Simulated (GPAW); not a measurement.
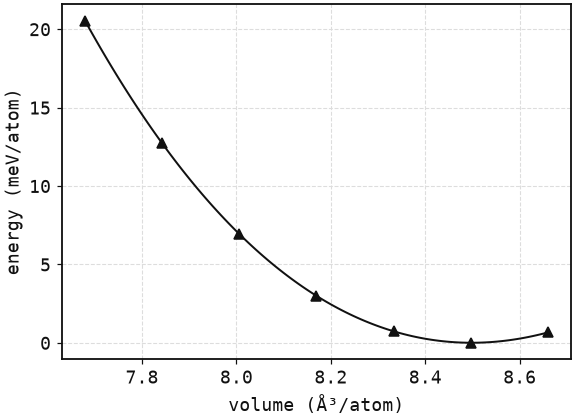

The plot gives the computed energy against volume for LiF, space group Fm-3m (No. 225).

Starting cell:
```yaml
crystal:
  lattice:
    - [0.00000, 2.01400, 2.01400]
    - [2.01400, 0.00000, 2.01400]
    - [2.01400, 2.01400, 0.00000]
  atoms:
    - { symbol: F, position: [0.50000, 0.50000, 0.50000] }
    - { symbol: Li, position: [0.00000, 0.00000, 0.00000] }
```

Computed with GPAW 26.7.0: PAW DFT in plane waves, on a grid or in atomic orbitals, no spin polarisation; energies at scaled volumes of the given cell, shape and fractions fixed, counted from the fit's minimum, third-order Birch-Murnaghan fit. Level: BLYP.

k mesh 11×11×11; occupations Fermi–Dirac; smearing width 0.05 eV; potentials PAW data sets made by gpaw setup for the functional; wave cutoff 800 eV; program settings basis pw.

This calculation gives: equilibrium volume 8.50 Å³/atom and bulk modulus 70.8 GPa.

Now the level changes from BLYP to BLYP with D3. The second calculation uses k mesh 11×11×11. How do these quantities change?

The equilibrium volume falls from 8.50 to 7.72 Å³/atom (−9.2 %) and the bulk modulus rises from 70.8 to 81.7 GPa (+15 %).

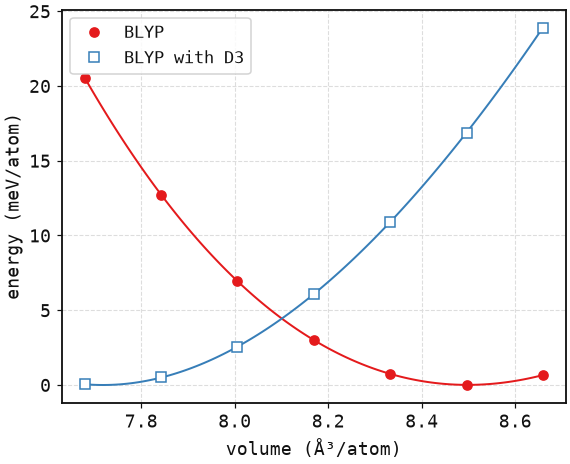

The two results together.

For both, limits of the calculation: the fit and the printed pressures don't fully agree, or the minimum lies near the end of the range.

V0 and the bulk modulus come from third-order Birch–Murnaghan fits.

Wall times with 2 atoms in the input: BLYP equation of state, 38 s on one thread of Intel Xeon 6975P-C (Granite Rapids); BLYP+D3 equation of state, 63 s on one thread of Intel Xeon Platinum 8259CL (Skylake/Cascade Lake). This isn't a like-for-like benchmark. The hosts were shared with other jobs.
